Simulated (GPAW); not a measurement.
# Zr L₃-edge XANES of Zr on a Y site in YAlSi

Aim: near-edge spectra at the defect, next to it and farther off in Zr on a Y site in YAlSi.

Calculated with GPAW 26.7.0; X-ray absorption from dipole matrix elements to empty bands, plane-wave PAW PBE.

## Step 1: The starting structure

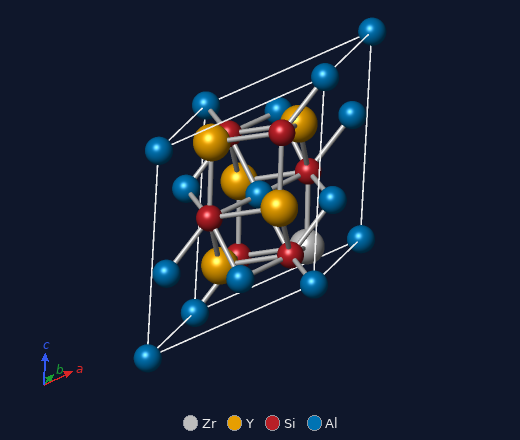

Start, viewed slightly off an axis; zirconium light grey, yttrium orange, silicon red, aluminium blue. Bonds to atoms that aren't drawn are left out. Some periodic images of atoms are drawn too.

The cell holds 18 atoms: 1 Zr, 5 Y, 6 Si and 6 Al. Cell: a = 6.967 Å, b = 7.901 Å, c = 7.901 Å, α = 81.3°, β = 64.2°, γ = 64.2°. It derives from YAlSi. Zr on a Y site, neutral, in a 18-site supercell of YAlSi.

## Step 2: Relaxation

Bond lengths around the absorber set the edge shape, so the atoms are relaxed before any spectrum.

relax.py reads:

```python
import numpy as np
from ase import Atoms
from ase.parallel import parprint, paropen
from gpaw import GPAW, PW, FermiDirac, Mixer, MixerDif, setup_paths
from ase.optimize import BFGS

atoms = Atoms('ZrY5Si6Al6',
    cell=[[-3.99476, 0, -5.7085],
     [-5.99214, -5.14915, 0],
     [-5.99214, 5.14915, 0]],
    scaled_positions=[[0.7498432, 0.7187022, 0.1134828],
     [0.75, 0.0558, 0.4442],
     [0.75, 0.3891333, 0.7775333],
     [0.25, 0.2775333, 0.8891333],
     [0.25, 0.6108667, 0.2224667],
     [0.25, 0.9442, 0.5558],
     [0.7514061, 0.0161605, 0.814947],
     [0.7533259, 0.3515336, 0.1518322],
     [0.7419424, 0.6878123, 0.4861799],
     [0.2567395, 0.9863167, 0.1830699],
     [0.25, 0.3174667, 0.5158667],
     [0.25, 0.6508, 0.8492],
     [0.0048589, 0.9965384, 0.9976596],
     [0, 0.3333333, 0.3333333],
     [0.0017281, 0.6636657, 0.6699438],
     [0.5027829, 0.1648272, 0.1656569],
     [0.5, 0.5, 0.5],
     [0.500403, 0.8307846, 0.8301491]],
    magmoms=[0.5, 0.0, 0.0, 0.0, 0.0, 0.0, 0.0, 0.0, 0.0, 0.0, 0.0, 0.0, 0.0, 0.0, 0.0, 0.0, 0.0, 0.0],
    pbc=True)
atoms.calc = GPAW(legacy_gpaw=True, mode=PW(400, force_complex_dtype=True), xc='PBE', setups={},
    kpts={'size': (3, 3, 3), 'gamma': True}, occupations=FermiDirac(0.08),
    charge=0, mixer=MixerDif(0.05, 8, 50), maxiter=150,
    convergence={'density': 0.0001, 'eigenstates': 1e-6}, txt='relax.txt')
steps = []
opt = BFGS(atoms, logfile='-')
opt.attach(lambda: steps.append([atoms.get_potential_energy(), float(np.linalg.norm(atoms.get_forces(), axis=1).max())]))
done = opt.run(fmax=0.06, steps=35)
out = dict(done=bool(done), steps=steps, frac=atoms.get_scaled_positions().tolist())
import json
with paropen('out.json', 'w') as f:
    json.dump(out, f)
```

The run is started by

```sh
OMP_NUM_THREADS=1 mpirun -n 4 gpaw python relax.py
```

Numbers of over 12 decimals in the logs are rounded to 6 here.

Output:

```text
Input parameters:
  convergence: {density: 0.0001,
                eigenstates: 1e-06}
  kpts: {gamma: True,
         size: (3, 3, 3)}
  maxiter: 150
  mixer: {backend: pulay,
          beta: 0.05,
          method: difference,
          nmaxold: 8,
          weight: 50}
  mode: {ecut: 400.0,
         force_complex_dtype: True,
         name: pw}
  occupations: {fixmagmom: False,
                name: fermi-dirac,
[...]
16 Al    0.00738    0.00915    0.00722
 17 Al    0.01398   -0.00777    0.00581
Step     Time          Energy          fmax
BFGS:    0 01:01:29      -96.773720        0.541289
BFGS:    1 01:02:45      -96.795422        0.460013
BFGS:    2 01:04:31      -96.859733        0.132037
BFGS:    3 01:05:06      -96.861440        0.124310
[...]
BFGS:    7 01:10:20      -96.870036        0.104534
BFGS:    8 01:11:43      -96.873572        0.027248
[key lines of the parts left out:]
Converged after 10 iterations.
Dipole moment: (-1.088557, -1.990223, -0.204544) |e|*Ang
Free energy:    -96.873572
Fermi level: 7.91057
```

Run time: 13 min. Hardware: 4 MPI ranks of Arm Neoverse V1, shared host; peak memory 0.69 GiB.

In 8 steps the energy fell by 100 meV (energies extrapolated to zero smearing) and the largest force to 0.027 eV/Å. Atom 9 (Si; the text counts from 1, the script from 0) is among those that moved most, by 0.08 Å.

## Step 3: The field without a hole

The ground state comes first: it tells whether the system has a gap, which decides how the excited electron is treated.

scf.py reads:

```python
import numpy as np
from ase import Atoms
from ase.parallel import parprint, paropen
from gpaw import GPAW, PW, FermiDirac, Mixer, MixerDif, setup_paths
from gpaw.test import gen
setup_paths.insert(0, '.')
gen('Zr', name='nch2p', xcname='PBE', corehole=(2, 1, 0), write_xml=True)
from gpaw.mpi import world
world.barrier()

atoms = Atoms('ZrY5Si6Al6',
    cell=[[-3.99476, 0, -5.7085],
     [-5.99214, -5.14915, 0],
     [-5.99214, 5.14915, 0]],
    scaled_positions=[[0.7507463, 0.7262991, 0.1068773],
     [0.7522612, 0.0557504, 0.4459348],
     [0.749212, 0.386963, 0.7775882],
     [0.2488193, 0.2783835, 0.888876],
     [0.2507531, 0.6112058, 0.2223538],
     [0.2525803, 0.9440906, 0.5546126],
     [0.7508894, 0.0125806, 0.8201661],
     [0.7532801, 0.3578411, 0.1480969],
     [0.7481949, 0.6848644, 0.4754073],
     [0.2607081, 0.9778807, 0.1814712],
     [0.2507729, 0.3166434, 0.5162642],
     [0.240756, 0.6511849, 0.8553044],
     [0.9996482, 0.9988102, 0.002018],
     [0.0011693, 0.332252, 0.3340184],
     [0.9975648, 0.6659989, 0.669105],
     [0.5038279, 0.1646338, 0.1667055],
     [0.5001407, 0.4992913, 0.5012219],
     [0.5019461, 0.8309353, 0.8342688]],
    magmoms=[0.5, 0.0, 0.0, 0.0, 0.0, 0.0, 0.0, 0.0, 0.0, 0.0, 0.0, 0.0, 0.0, 0.0, 0.0, 0.0, 0.0, 0.0],
    pbc=True)
atoms.calc = calc = GPAW(legacy_gpaw=True, mode=PW(400, force_complex_dtype=True), xc='PBE', setups={0: 'nch2p'},
    kpts={'size': (3, 2, 2), 'gamma': True}, occupations=FermiDirac(0.05),
    charge=0, mixer=MixerDif(0.05, 8, 50), maxiter=150,
    convergence={'density': 0.0001, 'eigenstates': 1e-6}, txt='scf.txt')
energy = atoms.get_potential_energy() + calc.get_reference_energy()
ef = calc.get_fermi_level()
out = dict(energy=energy, fermi=ef, forces=atoms.get_forces().tolist(), magmoms=atoms.get_magnetic_moments().tolist())
parprint(f'all-electron energy {energy:.4f} eV, Fermi level {ef:.4f} eV')
ev = np.array([[calc.get_eigenvalues(k, s) for k in range(len(calc.get_ibz_k_points()))] for s in range(calc.get_number_of_spins())])
out['homo'], out['lumo'], out['counts'] = ev[ev < ef].max(), ev[ev > ef].min(), sorted(set((ev < ef).sum((0, 2)).tolist()))
out['filled'] = (ev[:, 0] < ef).sum(1).tolist()
import json
with paropen('out.json', 'w') as f:
    json.dump(out, f)
```

The run is started by

```sh
OMP_NUM_THREADS=1 mpirun -n 4 gpaw python scf.py
```

Output:

```text
Input parameters:
  convergence: {density: 0.0001,
                eigenstates: 1e-06}
  kpts: {gamma: True,
         size: (3, 2, 2)}
  maxiter: 150
  mixer: {backend: pulay,
          beta: 0.05,
          method: difference,
          nmaxold: 8,
          weight: 50}
  mode: {ecut: 400.0,
         force_complex_dtype: True,
         name: pw}
  occupations: {fixmagmom: False,
                name: fermi-dirac,
                width: 0.05}
  setups: {0: nch2p}
  xc: PBE

Initialize ...

[... PAW data sets ...]

Reference energy: -645289.097026  # eV

Spin-polarized calculation.
Initial magnetic moment: 0.500000

[... convergence settings ...]
Symmetries present (total): 1
  [... symmetry matrices ...]

12 k-points: 3 x 2 x 2 Monkhorst-Pack grid + [0.000000,1/4,1/4]
8 k-points in the irreducible part of the Brillouin zone
       k-points in crystal coordinates                weights
   0:     0.00000000    0.00000000    0.00000000          1/12
   1:     0.00000000    0.00000000    0.50000000          1/12
   2:     0.00000000    0.50000000    0.00000000          1/12
   3:     0.00000000    0.50000000    0.50000000          1/12
   4:     0.33333333    0.00000000    0.00000000          2/12
   5:     0.33333333    0.00000000    0.50000000          2/12
   6:     0.33333333    0.50000000    0.00000000          2/12
   7:     0.33333333    0.50000000    0.50000000          2/12

Wave functions: Plane wave expansion
  Cutoff energy: 400.000 eV
  Number of coefficients (min, max): 6391, 6408
  Pulay-stress correction: 0.000000 eV/Ang^3 (de/decut=0.000000)
  Using FFTW library
  Wavefunction extrapolation:
    Improved wavefunction reuse through dual PAW basis

Occupation numbers: Fermi-Dirac:
  width: 0.0500  # eV

Eigensolver
   Davidson(niter=2)

Densities:
  Coarse grid: 35*40*40 grid
  Fine grid: 70*80*80 grid
  Total Charge: 0.000000

Density mixing:
  Method: difference
  Backend: pulay
  Linear mixing parameter: 0.05
  old densities: 8
  Width of damping distribution: 1.1
  Damping of long wavelength oscillations: 50

[... Hamiltonian set-up ...]
Number of atoms: 18
Number of atomic orbitals: 126
Number of bands in calculation: 70
Number of valence electrons: 109
Bands to converge: occupied

... initialized

Initializing position-dependent things.

Density initialized from atomic densities
Creating initial wave functions:
  70 bands from LCAO basis set

                      Y      Al
                Si       Si

              Y       SY
          Al    YSi Al    Y  Al

              Si        Si
          Al      Zr

            Al

Atomic positions and initial magnetic moments

Positions:
   0 Zr    -7.991561   -3.189496   -4.285635    ( 0.0000,  0.0000,  0.5000)
   1 Y     -6.011271    2.009118   -4.294283    ( 0.0000,  0.0000,  0.0000)
   2 Y     -9.971076    2.011388   -4.276877    ( 0.0000,  0.0000,  0.0000)
   3 Y     -7.988356    3.143517   -1.420385    ( 0.0000,  0.0000,  0.0000)
   4 Y     -5.996504   -2.002257   -1.431424    ( 0.0000,  0.0000,  0.0000)
   5 Y     -9.989437   -2.005481   -1.441855    ( 0.0000,  0.0000,  0.0000)
   6 Si    -7.989558    4.158379   -4.286452    ( 0.0000,  0.0000,  0.0000)
[...]
15 Al    -3.998103    0.010667   -2.876102    ( 0.0000,  0.0000,  0.0000)
  16 Al    -7.993157    0.009941   -2.855053    ( 0.0000,  0.0000,  0.0000)
  17 Al   -11.983290    0.017165   -2.865359    ( 0.0000,  0.0000,  0.0000)

Unit cell:
           periodic     x           y           z      points  spacing
  1. axis:    yes   -3.994760    0.000000   -5.708500    35     0.1631
  2. axis:    yes   -5.992140   -5.149150    0.000000    40     0.1777
  3. axis:    yes   -5.992140    5.149150    0.000000    40     0.1777

  Lengths:   6.967430   7.900600   7.900600
  Angles:   81.346081  64.224221  64.224221

Effective grid spacing dv^(1/3) = 0.1846

[...]
iter:  16   -97.337924c  -5.32  -3.60    -0.0000
iter:  17   -97.337898c  -5.92  -3.72    -0.0000
iter:  18   -97.337897c  -6.98c -4.09c   -0.0000

Converged after 18 iterations.

Dipole moment: (-1.091427, -2.002284, -0.223912) |e|*Ang

Total magnetic moment: (0.000000, 0.000000, -0.000000)
Local magnetic moments:
   0 Zr ( 0.000000,  0.000000, -0.000001)
   1 Y  ( 0.000000,  0.000000, -0.000000)
   2 Y  ( 0.000000,  0.000000, -0.000000)
   3 Y  ( 0.000000,  0.000000, -0.000000)
   4 Y  ( 0.000000,  0.000000,  0.000001)
   5 Y  ( 0.000000,  0.000000,  0.000000)
   6 Si ( 0.000000,  0.000000,  0.000000)
   7 Si ( 0.000000,  0.000000,  0.000000)
   8 Si ( 0.000000,  0.000000,  0.000000)
   9 Si ( 0.000000,  0.000000,  0.000000)
  10 Si ( 0.000000,  0.000000, -0.000000)
  11 Si ( 0.000000,  0.000000,  0.000000)
  12 Al ( 0.000000,  0.000000,  0.000000)
  13 Al ( 0.000000,  0.000000, -0.000000)
  14 Al ( 0.000000,  0.000000,  0.000000)
  15 Al ( 0.000000,  0.000000,  0.000000)
  16 Al ( 0.000000,  0.000000, -0.000000)
  17 Al ( 0.000000,  0.000000,  0.000000)

Energy contributions relative to reference atoms: (reference = -645289.097026)

Kinetic:        +66.370073
Potential:      -48.731530
External:        +0.000000
XC:            -114.067042
Entropy (-ST):   -0.039531
Local:           -0.889632
SIC:             +0.000000
--------------------------
Free energy:    -97.357662
Extrapolated:   -97.337897

Spin contamination: 0.000005 electrons
Showing only first 2 kpts
                      Up                     Down
 Kpt  Band  Eigenvalues  Occupancy  Eigenvalues  Occupancy
  0    52      7.15295    1.00000      7.15295    1.00000
  0    53      7.37329    0.99964      7.37329    0.99964
  0    54      7.38894    0.99951      7.38894    0.99951
  0    55      7.47614    0.99720      7.47614    0.99720

  1    52      7.54817    0.98826      7.54817    0.98826
  1    53      7.80906    0.31332      7.80906    0.31332
  1    54      8.24494    0.00007      8.24494    0.00007
  1    55      8.58533    0.00000      8.58533    0.00000

Fermi level: 7.76983

No gap
No difference between direct/indirect transitions

Forces in eV/Ang:
  0 Zr    0.00065    0.14530    0.00031
  1 Y    -0.03107    0.10336    0.01032
  2 Y     0.04178    0.09526   -0.00797
  3 Y     0.04751   -0.05585   -0.01121
  4 Y     0.01606   -0.11691    0.00290
  5 Y    -0.04831   -0.06000    0.00547
  6 Si   -0.01022   -0.08833    0.00616
[...]
15 Al   -0.00526   -0.02576    0.03289
 16 Al    0.01527    0.01359    0.01616
 17 Al    0.01340   -0.02640    0.05773
Scalar-relativistic atomic PBE calculation for Zr (Zirconium, Z=40)
Core hole in 2p state (2p occupation: 6.0)
750 radial gridpoints.
|------------------------------------------------|
|------------------------------------------------|
[... the atom generator's iteration count ...]

Energy contributions:
-------------------------
Kinetic:    +3697.356999
XC:          -113.874812
Potential:  -7181.004643
-------------------------
Total:      -3597.522456

state      eigenvalue         ekin         rmax
-----------------------------------------------
1s^2.0 :  -654.617466   831.358724        0.024
2s^2.0 :   -90.722655   166.834672        0.137
2p^6.0 :   -80.942409   161.053569        0.109
3s^2.0 :   -14.868161    42.914655        0.408
3p^6.0 :   -11.674578    39.551555        0.402
3d^10.0:    -6.420682    34.317204        0.347
4s^2.0 :    -2.002043     8.963425        1.078
4p^6.0 :    -1.193129     7.088023        1.180
4d^2.0 :    -0.132306     2.901221        1.595
5s^2.0 :    -0.163087     1.040343        3.155
5p^0.0 :    -0.054032     0.527201        4.133
-----------------------------------------------
(units: Bohr and Hartree)

Generating PAW setup
Kinetic energy of the core from tauc = 3693.204002
Cutoffs:
rc(s)=2.500
rc(p)=2.520
rc(d)=2.350
rc(vbar)=2.400
rc(comp)=2.370
rc(nct)=2.520

Kinetic energy of the core states: 3629.018882
Charge: 0.0
Core electrons: 28.0
Valence electrons: 12.0
Pseudo-core charge: 0.001344
Shape function alpha=1.780
Pseudo-electron charge 7.294080
state    eigenvalue         norm
--------------------------------
4s(2) :    -2.002043     0.558495
5s(2) :    -0.163087     0.972622
4p(6) :    -1.193129     0.434398
5p(0) :    -0.054032     0.977155
4d(2) :    -0.132306     0.812057
*d    :     0.867694
--------------------------------

Diagonalizing with gridspacing h=0.050

state   all-electron     PAW
-------------------------------
4s:      -2.002043    -2.002539
4p:      -1.193129    -1.193849
4d:      -0.132306    -0.132763
*f:                    0.061535
-------------------------------
all-electron energy -645386.4349 eV, Fermi level 7.7698 eV
```

The job ended after 91 s (4 MPI ranks; peak memory 0.61 GiB).

The mesh shows no gap, so the system is treated as a metal and the core electron is put at the Fermi level (neutral cell).

## Step 4: Reference energy of the cell

The photon energy needs a difference of total energies, so the cell and mesh of the coming hole run are first run without a hole.

scf.py: that of step 3 with these lines changed.

```diff
@@ -35,3 +35,3 @@
 atoms.calc = calc = GPAW(legacy_gpaw=True, mode=PW(400, force_complex_dtype=True), xc='PBE', setups={0: 'nch2p'},
-    kpts={'size': (3, 2, 2), 'gamma': True}, occupations=FermiDirac(0.05),
+    kpts={'size': (3, 2, 2), 'gamma': True}, occupations=FermiDirac(0.1),
     charge=0, mixer=MixerDif(0.05, 8, 50), maxiter=150,
```

Output:

```text
Input parameters:
  convergence: {density: 0.0001,
                eigenstates: 1e-06}
  kpts: {gamma: True,
         size: (3, 2, 2)}
  maxiter: 150
  mixer: {backend: pulay,
          beta: 0.05,
          method: difference,
          nmaxold: 8,
          weight: 50}
  mode: {ecut: 400.0,
         force_complex_dtype: True,
         name: pw}
  occupations: {fixmagmom: False,
                name: fermi-dirac,
[...]
5s(2) :    -0.163087     0.972622
4p(6) :    -1.193129     0.434398
5p(0) :    -0.054032     0.977155
4d(2) :    -0.132306     0.812057
*d    :     0.867694
--------------------------------

Diagonalizing with gridspacing h=0.050

state   all-electron     PAW
-------------------------------
4s:      -2.002043    -2.002539
4p:      -1.193129    -1.193849
4d:      -0.132306    -0.132763
*f:                    0.061535
-------------------------------
all-electron energy -645386.4399 eV, Fermi level 7.7997 eV
[key lines of the parts left out:]
Converged after 17 iterations.
Dipole moment: (-1.095505, -2.004074, -0.224667) |e|*Ang
Free energy:    -97.409614
Fermi level: 7.79972
```

Run time: 87 s. Hardware: 4 MPI ranks; peak memory 0.61 GiB; 5.8 min of CPU time.

Reference energy: -645386.440 eV with the cores included.

(Part 1 of 3 ends here.)

[Banner, clock and machine lines of the logs are left out without a mark of their own.]

[Logs are printed without paths, hosts, clocks, repeated set-up lines and the standing remarks that a program may print on its own settings, such as how far it seeks lower states.]

[Hosts, paths, dates, database ids (printed as entryN), source tags and the programs' standing remarks are cut or masked in the printed files.]

[Lists of maxima count a maximum above −3 eV only where it reaches 4 % of the highest in the window and stands out from its surroundings by 2 % of it (1.5 % where it reaches 55 %); shoulders and weaker maxima are passed over, and of the rest the first, up to two pre-edge ones and the few strongest are named.]
